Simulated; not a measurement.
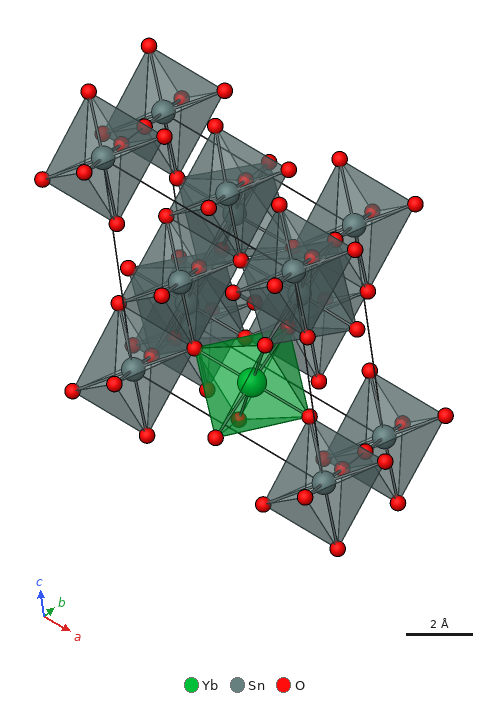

**Figure 1.** The input geometry (polyhedral view of the cell of the calculation, seen slightly off an axis; polyhedra are completed across the faces of the cell). An atom can appear more than once, as a periodic image.

**Single-point calculation of YbSn7O16 (charge −2) (part 1 of 3)**

- system: YbSn7O16 (defect cell, 24 atoms in the cell, total charge −2)
- method: DFT PBE+U, scalar-relativistic, plane waves, PAW, Ueff = 6 eV on Yb f, spin-polarised

The structure derives from a Materials Project entry. It belongs to a series of runs on one base structure; here: search for the state of the open shells. Figures and captions count atoms from 1; the log counts them from 0 in places.

**The input**
```yaml
crystal:
  lattice:
    - [-4.8271899931, 4.8271899931, 0.0]
    - [-4.8271899931, -4.8271899931, 0.0]
    - [4.8271899931, 0.0, 6.4763047095]
  atoms:
    - { symbol: Yb, position: [0.625, 0.125, 0.25], spin: 1.0 }
    - { symbol: Sn, position: [0.8744355691, 0.3744355691, 0.7488711381] }
    - { symbol: Sn, position: [0.125, 0.625, 0.25] }
    - { symbol: Sn, position: [0.3755644309, 0.8755644309, 0.7511288619] }
    - { symbol: Sn, position: [0.4964762129, 0.4964762129, -0.0070475742] }
    - { symbol: Sn, position: [0.7535237871, 0.7535237871, 0.5070475742] }
    - { symbol: Sn, position: [0.0023318443, 1.0023318443, 0.0046636886] }
    - { symbol: Sn, position: [0.2476681557, 0.2476681557, 0.4953363114] }
    - { symbol: O, position: [0.9264751459, 0.1245374628, 0.25] }
    - { symbol: O, position: [0.1756589677, 0.3718412499, 0.7422165784] }
    - { symbol: O, position: [0.4321603268, 0.6255285239, 0.25] }
    - { symbol: O, position: [0.6834423893, 0.8796246715, 0.7577834216] }
    - { symbol: O, position: [0.3235248541, 0.1254625372, 0.25] }
    - { symbol: O, position: [0.5665576107, 0.3703753285, 0.7422165784] }
    - { symbol: O, position: [0.8178396732, 0.6244714761, 0.25] }
    - { symbol: O, position: [0.0743410323, 0.8781587501, 0.7577834216] }
    - { symbol: O, position: [0.4938099358, 0.1917255811, -0.0103755543] }
    - { symbol: O, position: [0.7541854901, 0.4521011354, 0.5103755543] }
    - { symbol: O, position: [0.0006829163, 0.6923374938, 0.0015365952] }
    - { symbol: O, position: [0.249146321, 0.9408008986, 0.4984634048] }
    - { symbol: O, position: [0.4958145099, 0.7978988646, -0.0103755543] }
    - { symbol: O, position: [0.7561900642, 0.0582744189, 0.5103755543] }
    - { symbol: O, position: [0.000853679, 0.3091991014, 0.0015365952] }
    - { symbol: O, position: [0.2493170837, 0.5576625062, 0.4984634048] }
  host:
    lattice:
      - [4.8271899931, 0.0, 0.0]
      - [0.0, 4.8271899931, 0.0]
      - [0.0, 0.0, 3.2381523548]
    atoms:
      - { symbol: Sn, position: [0.5, 0.5, 0.5] }
      - { symbol: Sn, position: [0.0, 0.0, 0.0] }
      - { symbol: O, position: [0.1934234795, 0.8065765205, 0.5] }
      - { symbol: O, position: [0.8065765205, 0.1934234795, 0.5] }
      - { symbol: O, position: [0.3065765205, 0.3065765205, 0.0] }
      - { symbol: O, position: [0.6934234795, 0.6934234795, 0.0] }
total_charge: -2
basis:
  ecutwfc: 420
  xc_grid: 2
kpoints:
  mp_grid: { grid: [1, 1, 1], shift: [0.0, 0.0, 0.0] }
hamiltonian:
  xc: pbe
  hubbard: { sites: [{ species: Yb, l: f, u_eff: 6.0 }] }
scf:
  occupations: { method: gaussian, width: 0.02 }
output:
  forces: true
  stress: false
  eigenvalues: true
  populations: true
  hubbard: { sites: [{ species: Yb, l: f }] }
magnetization:
  spin_polarized: true
```

Run as:
```bash
dft run input.yaml --threads 8 --pin off --max-ram 16384MiB --backend cpu --events-out ev --progress --plain --runs-dir out
```

**Log**
```
Yb: projections on atomic orbitals take those of the free atom [Kr 4d10] 4f14 5s2 5p6 5d0 6s2, of charge +0.00 (hamiltonian.pseudopotentials.projection_atoms); the dataset's partial waves leave at most 1.5e-4 of an orbital's norm unspanned inside its sphere
Sn: projections on atomic orbitals take those of the free atom [Kr] 4d10 5s2 5p2, of charge +0.00 (hamiltonian.pseudopotentials.projection_atoms); the dataset's partial waves leave at most 5.0e-6 of an orbital's norm unspanned inside its sphere
O: projections on atomic orbitals take those of the free atom [He] 2s2 2p4, of charge +0.00 (hamiltonian.pseudopotentials.projection_atoms); the dataset's partial waves leave at most 1.9e-8 of an orbital's norm unspanned inside its sphere
Engine: dft, aarch64-unknown-linux-gnu
Pseudopotentials: kind: paw
Pseudopotential: Yb, paw, valence charge 24, recommended cutoff 420 eV (normal), Yb.paw
Pseudopotential: Sn, paw, valence charge 14, recommended cutoff 420 eV (normal), Sn.paw
Pseudopotential: O, paw, valence charge 6, recommended cutoff 420 eV (normal), O.paw
Functional definition: PBE
  parameter kappa = 0.804
  parameter beta = 0.06672455060314922
  exchange = pbe_x(kappa = kappa, mu = beta*pi^2/3)
  correlation = pbe_c(beta = beta)
Crystal: 24 atoms, lattice volume = 301.819 Å³
Basis set: ecut = 420 eV, 5921 PW (Γ), exchange–correlation on 96×96×108 points (8 copies of the dense FFT grid, shifted against one another)
Bands: 135, of which v1, the nominal top of the filled ones, is band 110 counted from 1 (109 counted from 0)
Symmetry: 4 space group operations
Space group: C2/m (ITA 12), of the structure as read, at distance tolerance 6.7e-5 Å
Magnetic group: BNS 12.58 (UNI 65), of the structure as read, at distance tolerance 6.7e-5 Å
k-points: 1
Non-local potential: Yb, projectors of the file, l = 0: 3, l = 1: 2, l = 2: 2, l = 3: 3
Non-local potential: Sn, projectors of the file, l = 0: 2, l = 1: 2, l = 2: 2, l = 3: 2
Non-local potential: O, projectors of the file, l = 0: 2, l = 1: 2, l = 2: 1
PAW form: soft (Blöchl's): semilocal exchange-correlation on the pseudo side does not see the compensation charge
PAW one-centre angular grid: Yb, 590 points (default); XC on 64 Gauss nodes
PAW one-centre angular grid: Sn, 590 points (default); XC on 64 Gauss nodes
PAW one-centre angular grid: O, 110 points (default); XC on 64 Gauss nodes
Initial density: superposition of atomic densities (chi_scale 0.1, normalization cell, long waves kept (reshape's long-wave potential 0.39 eV rms))
Starting moments: Σ|m| = 1 μB on 1 of 24 sites
Initial wavefunctions: pseudopotential atomic-orbital guess
Functional: x = pbe(κ = 0.804, μ = 0.2195149727645171), c = pbe(β = 0.06672455060314922)
SCF iter   1: F=—  HF=-65086.463355 eV  |F-HF|=—  |Δ(HF+E_count)|=         —  Δρ=4.18e-1 (↑4.18e-1 ↓3.80e-1)  dr2=2.29e3  dr2_m=1.05e0  M=0.000 μB ∫|m|=0.079 μB  β_m=0.30  ethr=3.10e-3  ⟨swp⟩=6.0  Hψ=1157  notcnv=0  defer=4
preconditioner: auto → Resta (q_TF=auto, 2.588 Å⁻¹)  ε∞=3.6  [insulator: Δε(μ)=0.417 eV  Ē_g=19.701 eV  σ=0.020 eV  W_gap=1.00  n_scr=84 (ndim 8)  ℏωp=31.6 eV  f_vac=0.000  D(μ)=0.00/eV (n_scr^D=0)  ε∞_Penn≈3.6]
spin=Collinear: Resta preconditioning applied to the charge; magnetization (m = ρ↑ − ρ↓) channel mixes plain (no charge-response kernel on spin).
SCF iter   2: F=—  HF=-65399.290666 eV  |F-HF|=—  |Δ(HF+E_count)|=    3.13e2  Δρ=2.51e-1 (↑2.25e-1 ↓2.51e-1)  dr2=1.33e3  dr2_m=5.42e-1  M=0.005 μB ∫|m|=0.074 μB  β_m=0.30  ethr=3.10e-3  ⟨swp⟩=5.0  Hψ=1413  notcnv=0  defer=38
SCF iter   3: F=—  HF=-65119.686971 eV  |F-HF|=—  |Δ(HF+E_count)|=    2.80e2  Δρ=1.25e-1 (↑1.09e-1 ↓1.25e-1)  dr2=1.32e2  dr2_m=2.30e-1  M=0.000 μB ∫|m|=0.062 μB  β_m=0.30  ethr=3.10e-3  ⟨swp⟩=5.5  Hψ=954  notcnv=0  defer=34
SCF iter   4: F=—  HF=-65068.663586 eV  |F-HF|=—  |Δ(HF+E_count)|=    5.10e1  Δρ=9.82e-2 (↑8.68e-2 ↓9.82e-2)  dr2=8.10e1  dr2_m=1.06e-1  M=0.000 μB ∫|m|=0.034 μB  β_m=0.30  ethr=3.10e-3  ⟨swp⟩=4.0  Hψ=774  notcnv=0  defer=35
SCF iter   5: F=—  HF=-65074.971835 eV  |F-HF|=—  |Δ(HF+E_count)|=    6.31e0  Δρ=3.80e-1 (↑3.80e-1 ↓3.72e-1)  dr2=1.92e3  dr2_m=4.10e-2  M=0.000 μB ∫|m|=0.071 μB  β_m=0.30  ethr=3.10e-3  ⟨swp⟩=12.0  Hψ=1162  notcnv=0  defer=41
SCF iter   6: F=—  HF=-65048.855378 eV  |F-HF|=—  |Δ(HF+E_count)|=    2.61e1  Δρ=9.25e-2 (↑8.64e-2 ↓9.25e-2)  dr2=1.00e2  dr2_m=2.73e-2  M=0.000 μB ∫|m|=0.029 μB  β_m=0.30  ethr=3.10e-3  ⟨swp⟩=4.5  Hψ=779  notcnv=0  defer=40
SCF iter   7: F=—  HF=-65035.986248 eV  |F-HF|=—  |Δ(HF+E_count)|=    1.29e1  Δρ=6.88e-2 (↑6.46e-2 ↓6.88e-2)  dr2=6.21e1  dr2_m=1.29e-2  M=0.000 μB ∫|m|=0.017 μB  β_m=0.30  ethr=3.10e-3  ⟨swp⟩=4.0  Hψ=674  notcnv=0  defer=36
Mixer restart at iter 7: flushing history
spin-set hold released at iteration 7 (site moments contracting): the magnetisation degrees of freedom join the quasi-Newton model from the next iteration; the mixer history was flushed
SCF iter   8: F=—  HF=-65024.395802 eV  |F-HF|=—  |Δ(HF+E_count)|=    1.16e1  Δρ=3.53e-2 (↑3.25e-2 ↓3.53e-2)  dr2=1.74e1  dr2_m=5.91e-3  M=0.000 μB ∫|m|=0.013 μB  β_m=0.42  ethr=3.10e-3  ⟨swp⟩=5.5  Hψ=647  notcnv=0  defer=34
SCF iter   9: F=—  HF=-65021.380555 eV  |F-HF|=—  |Δ(HF+E_count)|=    3.02e0  Δρ=1.93e-2 (↑1.79e-2 ↓1.93e-2)  dr2=4.92e0  dr2_m=1.37e-3  M=0.000 μB ∫|m|=0.009 μB  β_m=0.47  ethr=3.10e-3  ⟨swp⟩=5.5  Hψ=564  notcnv=0  defer=32
SCF iter  10: F=—  HF=-65024.993626 eV  |F-HF|=—  |Δ(HF+E_count)|=    3.61e0  Δρ=6.06e-2 (↑6.06e-2 ↓6.02e-2)  dr2=4.60e1  dr2_m=1.26e-4  M=0.000 μB ∫|m|=0.011 μB  β_m=0.52  ethr=2.23e-3  ⟨swp⟩=5.0  Hψ=591  notcnv=0  defer=32  recentre
SCF iter  11: F=—  HF=-65021.886279 eV  |F-HF|=—  |Δ(HF+E_count)|=    3.11e0  Δρ=4.21e-2 (↑4.21e-2 ↓4.18e-2)  dr2=2.26e1  dr2_m=5.11e-5  M=0.000 μB ∫|m|=0.006 μB  β_m=0.46  ethr=2.23e-3  ⟨swp⟩=4.0  Hψ=504  notcnv=0  defer=32
SCF iter  12: F=—  HF=-65023.273527 eV  |F-HF|=—  |Δ(HF+E_count)|=    1.39e0  Δρ=4.98e-2 (↑4.98e-2 ↓4.96e-2)  dr2=3.09e1  dr2_m=3.35e-5  M=0.000 μB ∫|m|=0.004 μB  β_m=0.52  ethr=2.23e-3  ⟨swp⟩=4.0  Hψ=352  notcnv=0  defer=32
SCF iter  13: F=—  HF=-65021.344034 eV  |F-HF|=—  |Δ(HF+E_count)|=    1.93e0  Δρ=3.84e-2 (↑3.84e-2 ↓3.81e-2)  dr2=1.82e1  dr2_m=3.76e-4  M=0.000 μB ∫|m|=0.026 μB  β_m=0.57  ethr=2.23e-3  ⟨swp⟩=5.0  Hψ=589  notcnv=0  defer=32
SCF iter  14: F=—  HF=-65022.670284 eV  |F-HF|=—  |Δ(HF+E_count)|=    1.33e0  Δρ=2.77e-2 (↑2.73e-2 ↓2.77e-2)  dr2=1.05e1  dr2_m=4.03e-4  M=0.000 μB ∫|m|=0.003 μB  β_m=0.55  ethr=2.23e-3  ⟨swp⟩=3.5  Hψ=563  notcnv=0  defer=32
SCF iter  15: F=—  HF=-65022.595983 eV  |F-HF|=—  |Δ(HF+E_count)|=   7.43e-2  Δρ=2.71e-2 (↑2.68e-2 ↓2.71e-2)  dr2=9.90e0  dr2_m=1.87e-4  M=0.000 μB ∫|m|=0.002 μB  β_m=0.41  ethr=2.23e-3  ⟨swp⟩=2.0  Hψ=314  notcnv=0  defer=32
SCF iter  16: F=—  HF=-65021.657422 eV  |F-HF|=—  |Δ(HF+E_count)|=   9.39e-1  Δρ=2.27e-2 (↑2.26e-2 ↓2.27e-2)  dr2=6.93e0  dr2_m=1.55e-5  M=0.000 μB ∫|m|=0.001 μB  β_m=0.30  ethr=2.23e-3  ⟨swp⟩=4.0  Hψ=318  notcnv=0  defer=32
SCF iter  17: F=—  HF=-65020.842825 eV  |F-HF|=—  |Δ(HF+E_count)|=   8.15e-1  Δρ=8.49e-3 (↑7.57e-3 ↓8.49e-3)  dr2=8.81e-1  dr2_m=6.18e-4  M=-0.021 μB ∫|m|=0.022 μB  β_m=0.42  ethr=2.23e-3  ⟨swp⟩=4.0  Hψ=348  notcnv=0  defer=32
SCF iter  18: F=—  HF=-65021.173447 eV  |F-HF|=—  |Δ(HF+E_count)|=   3.31e-1  Δρ=3.30e-2 (↑3.30e-2 ↓3.30e-2)  dr2=1.47e1  dr2_m=3.63e-5  M=0.000 μB ∫|m|=0.013 μB  β_m=0.24  ethr=4.01e-4  ⟨swp⟩=2.0  Hψ=324  notcnv=0  defer=32  recentre
SCF iter  19: F=—  HF=-65020.844334 eV  |F-HF|=—  |Δ(HF+E_count)|=   3.29e-1  Δρ=2.47e-2 (↑2.47e-2 ↓3.59e-3)  dr2=1.62e0  dr2_m=5.31e-1  M=-0.606 μB ∫|m|=0.607 μB  β_m=0.13  ethr=4.01e-4  ⟨swp⟩=3.5  Hψ=280  notcnv=0  defer=32
SCF iter  20: F=—  HF=-65020.885430 eV  |F-HF|=—  |Δ(HF+E_count)|=   4.11e-2  Δρ=1.74e-2 (↑1.74e-2 ↓1.73e-2)  dr2=4.11e0  dr2_m=4.97e-6  M=-0.002 μB ∫|m|=0.002 μB  β_m=0.10  ethr=4.01e-4  ⟨swp⟩=2.0  Hψ=314  notcnv=0  defer=32
SCF iter  21: F=—  HF=-65020.862450 eV  |F-HF|=—  |Δ(HF+E_count)|=   2.30e-2  Δρ=1.71e-2 (↑1.53e-2 ↓1.71e-2)  dr2=3.61e0  dr2_m=2.17e-3  M=-0.044 μB ∫|m|=0.044 μB  β_m=0.10  ethr=4.01e-4  ⟨swp⟩=1.0  Hψ=238  notcnv=0  defer=32
SCF iter  22: F=—  HF=-65020.906025 eV  |F-HF|=—  |Δ(HF+E_count)|=   4.36e-2  Δρ=3.03e-2 (↑3.03e-2 ↓2.90e-2)  dr2=1.19e1  dr2_m=1.27e-3  M=-0.029 μB ∫|m|=0.030 μB  β_m=0.07  ethr=4.01e-4  ⟨swp⟩=1.0  Hψ=238  notcnv=0  defer=32  recentre
SCF iter  23: F=—  HF=-65020.860272 eV  |F-HF|=—  |Δ(HF+E_count)|=   4.58e-2  Δρ=2.95e-2 (↑2.95e-2 ↓7.81e-3)  dr2=4.68e0  dr2_m=3.40e-1  M=-0.480 μB ∫|m|=0.481 μB  β_m=0.01  ethr=4.01e-4  ⟨swp⟩=1.0  Hψ=312  notcnv=0  defer=32
SCF iter  24: F=—  HF=-65020.848915 eV  |F-HF|=—  |Δ(HF+E_count)|=   1.14e-2  Δρ=2.76e-2 (↑2.76e-2 ↓3.82e-3)  dr2=2.05e0  dr2_m=6.54e-1  M=-0.670 μB ∫|m|=0.671 μB  β_m=0.04  ethr=4.01e-4  ⟨swp⟩=1.0  Hψ=238  notcnv=0  defer=32
SCF iter  25: F=—  HF=-65020.856920 eV  |F-HF|=—  |Δ(HF+E_count)|=   8.01e-3  Δρ=2.91e-2 (↑2.91e-2 ↓5.51e-3)  dr2=3.98e0  dr2_m=4.05e-1  M=-0.525 μB ∫|m|=0.526 μB  β_m=0.04  ethr=4.01e-4  ⟨swp⟩=1.0  Hψ=238  notcnv=0  defer=32
SCF iter  26: F=—  HF=-65020.842882 eV  |F-HF|=—  |Δ(HF+E_count)|=   1.40e-2  Δρ=1.56e-2 (↑1.06e-2 ↓1.56e-2)  dr2=9.39e-2  dr2_m=4.74e-1  M=-0.575 μB ∫|m|=0.575 μB  β_m=0.08  ethr=4.01e-4  ⟨swp⟩=1.0  Hψ=238  notcnv=0  defer=32
SCF iter  27: F=—  HF=-65020.840472 eV  |F-HF|=—  |Δ(HF+E_count)|=   2.41e-3  Δρ=1.39e-2 (↑1.28e-2 ↓1.39e-2)  dr2=6.63e-3  dr2_m=4.92e-1  M=-0.584 μB ∫|m|=0.585 μB  β_m=0.06  ethr=4.27e-5  ⟨swp⟩=2.0  Hψ=240  notcnv=0  defer=32
SCF iter  28: F=—  HF=-65020.842578 eV  |F-HF|=—  |Δ(HF+E_count)|=   2.11e-3  Δρ=1.58e-2 (↑8.13e-3 ↓1.58e-2)  dr2=2.17e-1  dr2_m=3.94e-1  M=-0.526 μB ∫|m|=0.527 μB  β_m=0.01  ethr=3.01e-6  ⟨swp⟩=1.0  Hψ=238  notcnv=0  defer=32
SCF iter  29: F=—  HF=-65020.839449 eV  |F-HF|=—  |Δ(HF+E_count)|=   3.13e-3  Δρ=1.22e-2 (↑1.19e-2 ↓1.22e-2)  dr2=2.51e-3  dr2_m=4.02e-1  M=-0.527 μB ∫|m|=0.527 μB  β_m=0.01  ethr=3.01e-6  ⟨swp⟩=1.0  Hψ=238  notcnv=0  defer=32
SCF iter  30: F=—  HF=-65020.860969 eV  |F-HF|=—  |Δ(HF+E_count)|=   2.15e-2  Δρ=1.71e-2 (↑1.39e-2 ↓1.71e-2)  dr2=3.29e0  dr2_m=7.18e-3  M=-0.074 μB ∫|m|=0.075 μB  β_m=0.01  ethr=1.14e-6  ⟨swp⟩=3.0  Hψ=476  notcnv=0  defer=32  recentre
SCF iter  31: F=—  HF=-65020.838124 eV  |F-HF|=—  |Δ(HF+E_count)|=   2.28e-2  Δρ=9.49e-3 (↑9.49e-3 ↓8.72e-3)  dr2=3.18e-3  dr2_m=2.29e-1  M=-0.394 μB ∫|m|=0.395 μB  β_m=0.03  ethr=1.14e-6  ⟨swp⟩=2.0  Hψ=532  notcnv=0  defer=32
SCF iter  32: F=—  HF=-65020.840133 eV  |F-HF|=—  |Δ(HF+E_count)|=   2.01e-3  Δρ=1.22e-2 (↑3.00e-3 ↓1.22e-2)  dr2=3.09e-1  dr2_m=1.57e-1  M=-0.325 μB ∫|m|=0.327 μB  β_m=0.02  ethr=1.14e-6  ⟨swp⟩=2.0  Hψ=280  notcnv=0  defer=32
SCF iter  33: F=—  HF=-65020.839685 eV  |F-HF|=—  |Δ(HF+E_count)|=   4.48e-4  Δρ=9.66e-3 (↑3.10e-3 ↓9.66e-3)  dr2=1.56e-1  dr2_m=1.11e-1  M=-0.268 μB ∫|m|=0.271 μB  β_m=0.23  ethr=1.14e-6  ⟨swp⟩=2.0  Hψ=352  notcnv=0  defer=32
SCF iter  34: F=—  HF=-65020.845025 eV  |F-HF|=—  |Δ(HF+E_count)|=   5.34e-3  Δρ=1.13e-2 (↑1.05e-3 ↓1.13e-2)  dr2=4.40e-1  dr2_m=8.87e-2  M=-0.230 μB ∫|m|=0.243 μB  β_m=0.76  ethr=1.14e-6  ⟨swp⟩=2.0  Hψ=364  notcnv=0  defer=32
SCF iter  35: F=—  HF=-65020.869240 eV  |F-HF|=—  |Δ(HF+E_count)|=   2.42e-2  Δρ=1.70e-2 (↑1.58e-2 ↓1.70e-2)  dr2=3.69e0  dr2_m=1.06e-3  M=-0.026 μB ∫|m|=0.029 μB  β_m=0.61  ethr=1.14e-6  ⟨swp⟩=3.0  Hψ=466  notcnv=0  defer=32  recentre
SCF iter  36: F=—  HF=-65020.846578 eV  |F-HF|=—  |Δ(HF+E_count)|=   2.27e-2  Δρ=1.30e-2 (↑8.74e-3 ↓1.30e-2)  dr2=1.61e0  dr2_m=1.26e-2  M=-0.086 μB ∫|m|=0.093 μB  β_m=0.22  ethr=1.14e-6  ⟨swp⟩=2.5  Hψ=475  notcnv=0  defer=32
SCF iter  37: F=—  HF=-65020.850618 eV  |F-HF|=—  |Δ(HF+E_count)|=   4.04e-3  Δρ=2.16e-2 (↑1.96e-3 ↓2.16e-2)  dr2=1.51e0  dr2_m=3.47e-1  M=0.508 μB ∫|m|=0.510 μB  β_m=0.25  ethr=1.14e-6  ⟨swp⟩=2.0  Hψ=541  notcnv=0  defer=32
SCF iter  38: F=—  HF=-65020.846908 eV  |F-HF|=—  |Δ(HF+E_count)|=   3.71e-3  Δρ=1.35e-2 (↑1.20e-3 ↓1.35e-2)  dr2=6.61e-1  dr2_m=1.21e-1  M=0.308 μB ∫|m|=0.310 μB  β_m=0.29  ethr=1.14e-6  ⟨swp⟩=2.0  Hψ=456  notcnv=0  defer=32
SCF iter  39: F=—  HF=-65020.854503 eV  |F-HF|=—  |Δ(HF+E_count)|=   7.59e-3  Δρ=1.89e-2 (↑8.05e-3 ↓1.89e-2)  dr2=2.49e0  dr2_m=8.48e-2  M=0.259 μB ∫|m|=0.263 μB  β_m=0.53  ethr=1.14e-6  ⟨swp⟩=1.5  Hψ=349  notcnv=0  defer=32  recentre
SCF iter  40: F=—  HF=-65020.854567 eV  |F-HF|=—  |Δ(HF+E_count)|=   6.47e-5  Δρ=2.09e-2 (↑8.93e-3 ↓2.09e-2)  dr2=3.04e0  dr2_m=1.03e-1  M=0.297 μB ∫|m|=0.300 μB  β_m=0.29  ethr=1.14e-6  ⟨swp⟩=1.5  Hψ=239  notcnv=0  defer=32
SCF iter  41: F=—  HF=-65020.850495 eV  |F-HF|=—  |Δ(HF+E_count)|=   4.07e-3  Δρ=1.08e-2 (↑7.47e-3 ↓1.08e-2)  dr2=1.16e0  dr2_m=8.32e-3  M=0.113 μB ∫|m|=0.116 μB  β_m=0.59  ethr=1.14e-6  ⟨swp⟩=2.0  Hψ=460  notcnv=0  defer=32
SCF iter  42: F=—  HF=-65020.872323 eV  |F-HF|=—  |Δ(HF+E_count)|=   2.18e-2  Δρ=2.55e-2 (↑2.55e-2 ↓1.78e-2)  dr2=6.46e0  dr2_m=4.24e-2  M=-0.116 μB ∫|m|=0.197 μB  β_m=0.76  ethr=1.14e-6  ⟨swp⟩=2.0  Hψ=467  notcnv=0  defer=32  recentre
SCF iter  43: F=—  HF=-65020.889416 eV  |F-HF|=—  |Δ(HF+E_count)|=   1.71e-2  Δρ=3.03e-2 (↑3.03e-2 ↓2.09e-2)  dr2=9.03e0  dr2_m=6.34e-2  M=-0.146 μB ∫|m|=0.233 μB  β_m=0.36  ethr=1.14e-6  ⟨swp⟩=2.5  Hψ=474  notcnv=0  defer=32
SCF iter  44: F=—  HF=-65020.879898 eV  |F-HF|=—  |Δ(HF+E_count)|=   9.52e-3  Δρ=2.91e-2 (↑2.91e-2 ↓1.49e-2)  dr2=6.66e0  dr2_m=1.42e-1  M=-0.255 μB ∫|m|=0.324 μB  β_m=0.94  ethr=1.14e-6  ⟨swp⟩=2.5  Hψ=508  notcnv=0  defer=32
```

Run time: the PBE+U single point behind this (24 atoms in its input) took 40 s (wall time) on 8 threads of Arm Neoverse V1, with a peak memory of 0.72 GiB. The machine was shared with other jobs. The program was a development build.
